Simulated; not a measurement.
# ε₂ of TiO₂ by r²SCAN, PBEsol and PBE

Anatase (TiO₂) in the tetragonal space group I4₁/amd; a = 3.784 Å and c = 9.515 Å. The same cell was run with r²SCAN, PBEsol and PBE on 10 × 10 × 10 k-points, for independent particles. The plot shows ε₂ for a field across the optic axis.

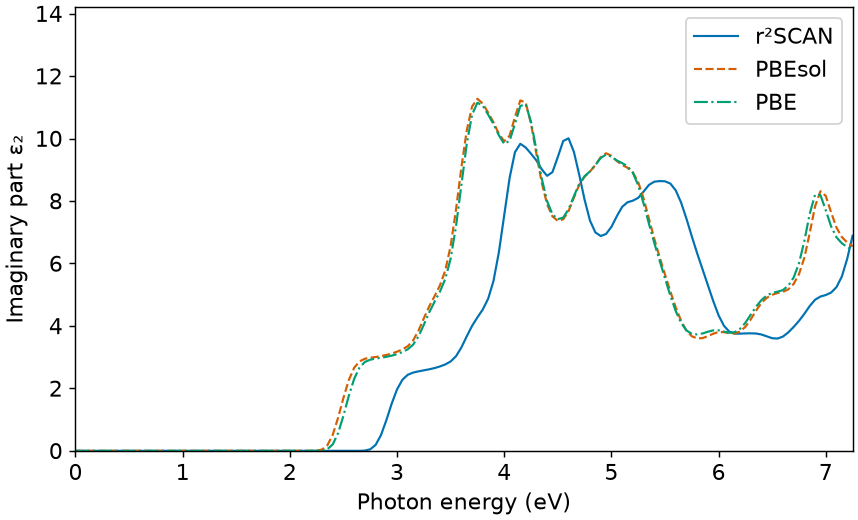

| functional | smallest vertical gap (eV) | ε∞, field across the optic axis |
| --- | --- | --- |
| r²SCAN | 2.86 | 6.14 |
| PBEsol | 2.42 | 7.03 |
| PBE | 2.46 | 6.93 |

r²SCAN opens the widest vertical gap, 2.86 eV, 0.44 eV more than PBEsol, and has the lowest ε∞. Moved up by 0.40 eV, the curve of PBEsol stays within 13 % of the tallest peak from that of r²SCAN. Small bumps can be left over from the k-mesh. The attraction between electron and hole is left out; it would move strength to lower energies. Local fields are left out. With r²SCAN the smallest gap of all, 2.55 eV on the mesh, is indirect; the weak absorption that sets in there needs phonons and is missing here. All of these functionals as a rule give too small a gap.

Unless a measurement is named, the values are calculated.

What the underlying runs cost (SCF and optical response, TiO2, 6 atoms, k-mesh 8×8×8, dense mesh 10×10×10), all on 4 threads of AMD EPYC 7R43 (Zen 3), shared host:

| level | cutoff | wall time |
| --- | --- | --- |
| PBE | 420 eV | 60 s |
| r2SCAN | 500 eV | 2.1 min |
| PBEsol | 420 eV | 65 s |
